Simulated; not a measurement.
**A Fermi-surface study of Ti3Ag (P4/mmm)**

The calculation's input:

```yaml
crystal:
  lattice:
    - [4.187, 0.0, 0.0]
    - [0.0, 4.187, 0.0]
    - [0.0, 0.0, 3.95]
  atoms:
    - { symbol: Ti, position: [0.0, 0.5, 0.5] }
    - { symbol: Ti, position: [0.5, 0.0, 0.5] }
    - { symbol: Ti, position: [0.5, 0.5, 0.0] }
    - { symbol: Ag, position: [0.0, 0.0, 0.0] }
basis:
  ecutwfc: 420
kpoints:
  mp_grid: { grid: [10, 10, 10] }
hamiltonian:
  xc: pbe
scf:
  occupations: { method: gaussian, width: 0.05 }
output:
  forces: true
  eigenvalues: true
  eigenstates:
    nscf_kmesh: { grid: [22, 22, 24] }
    top_band: c6
    de_dk: true
    localisation: true
  stress: true
checkpoint:
  write: ck
  compress: false
  write_wavefunctions: false
  write_every: 100000
```

Launched as:

```sh
dft run input.yaml --threads 1 --pin off --max-ram 3072MiB --backend cpu --events-out ev --progress --plain --runs-dir out
```

The calculation used an electronic-structure code, DFT PBE, scalar-relativistic, plane waves, PAW; levels and slopes on a dense k mesh at the converged density. No spin polarisation. Mesh 22×22×24, interpolated with the band slopes. Unrelaxed database geometry.

## 1. The sheets

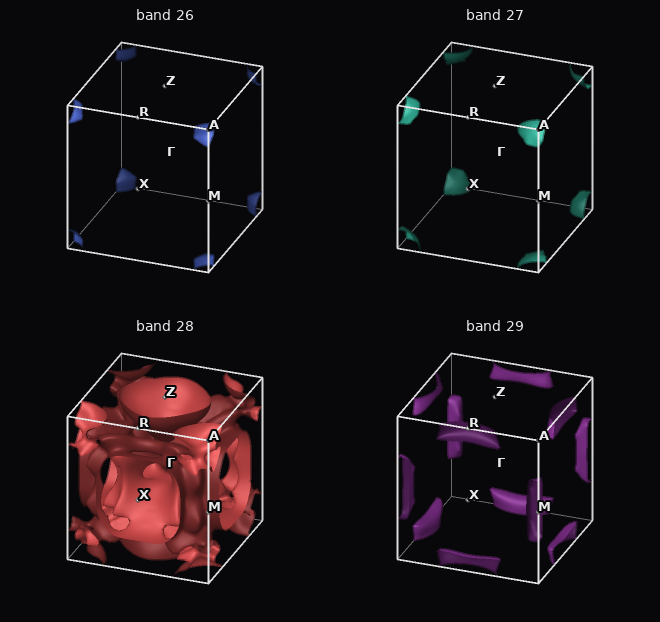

Computed Fermi surface of this crystal. Each panel holds one band. The brighter face of a sheet looks towards empty states.

> What does each sheet look like, and where are the electron and hole pockets?

Four bands cross the Fermi level; this is a three-dimensional metal.

Band 26: one hole pocket centred at A (0.66 % of the zone).
Band 27: one hole pocket centred at A (1.3 % of the zone).
Band 28: one hole pocket centred at Z (8.7 % of the zone) and a sheet that is open in all directions, neither an electron nor a hole pocket (the band is filled at M and R and empty at Γ, Z, A and X).
Band 29: two electron pockets centred at R (each 1.3 % of the zone) and one electron pocket centred at M (1.2 % of the zone).
A pocket cut by a face of the zone is counted once with the part on the opposite face.
The shape of the surface of band 28 changes its kind within 0.03 eV of this level, so small parts may appear, vanish, join or separate.

## 2. Speeds

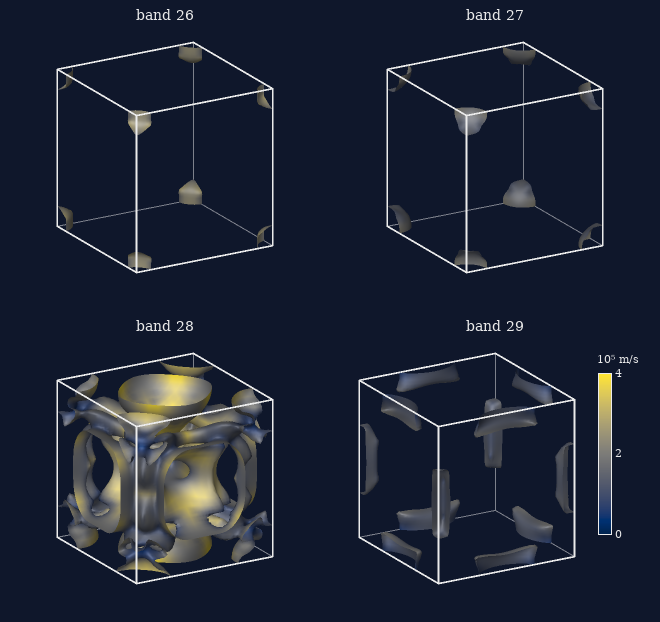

Fermi surface of this crystal, coloured by the Fermi speed.

> How fast are the electrons on each sheet?

Band 26: 1.8 to 2.6 × 10⁵ m/s over most of the sheet, 2.3 × 10⁵ m/s on average over states. Band 27: 1.3 to 2.3 × 10⁵ m/s over most of the sheet, 1.7 × 10⁵ m/s on average over states. Band 28: 0.88 to 3.2 × 10⁵ m/s over most of the sheet, 1.8 × 10⁵ m/s on average over states. Band 29: 0.92 to 1.9 × 10⁵ m/s over most of the sheet, 1.4 × 10⁵ m/s on average over states.

> Which of these bands adds most to the density of states at the Fermi level?

Band 28, with 7.8 of 10 states/eV per cell.

## 3. Cuts and bands

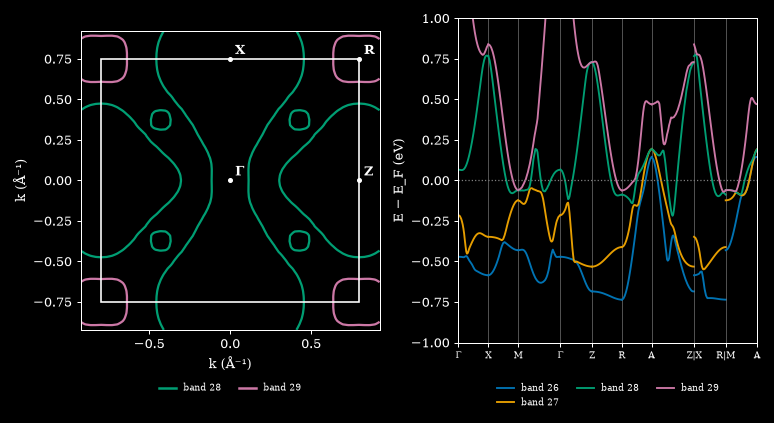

This crystal: cut through the Fermi surface in the plane through Γ, Z and R, and the bands that cross the Fermi level.

> For each band, read its level at the labelled points (eV from the Fermi level).

```csv
band,Γ,Z,M,A,R,X
band 26,−0.47,−0.69,−0.43,+0.14,−0.73,−0.58
band 27,−0.21,−0.53,−0.12,+0.19,−0.41,−0.35
band 28,+0.07,+0.73,−0.06,+0.19,−0.09,+0.77
band 29,above,+0.73,−0.06,+0.47,−0.06,+0.84
```

Negative values are filled states; "above" and "below" lie outside the plotted window.

## 4. Weight on the atoms

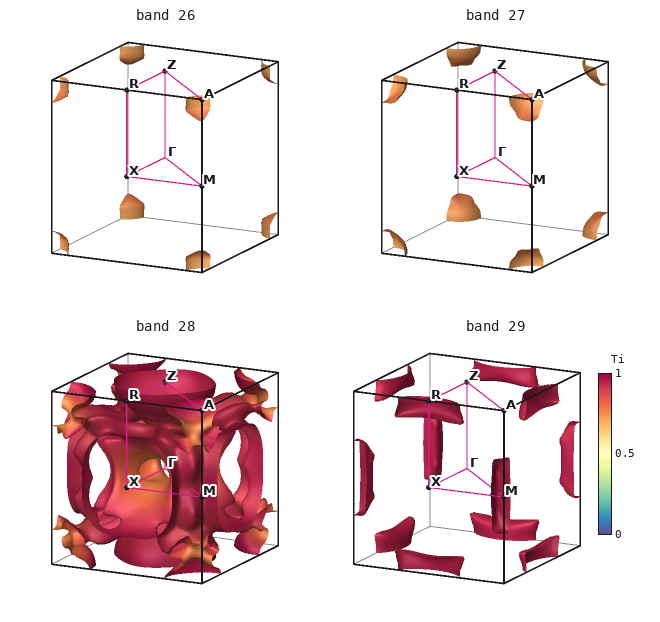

Fermi surface of this crystal, coloured by the weight of the states on Ti (Voronoi cells).

> How much Ti character do the sheets have, and what else?

Band 26: Ti (73 %) and Ag (27 %). Band 27: Ti (78 %) and Ag (22 %). Band 28: Ti (89 %) and Ag (11 %). Band 29: Ti (94 %).

Spin-orbit coupling is left out; with Ag it can split, shift or remove sheets. A magnetic state wasn't tried and may lie lower. Necks and pockets thinner than about two mesh steps aren't resolved, so separate pockets may in truth be joined.

Cost: 3 min on 1 thread of Arm Neoverse N1 (shared host), peak memory 1.2 GiB.
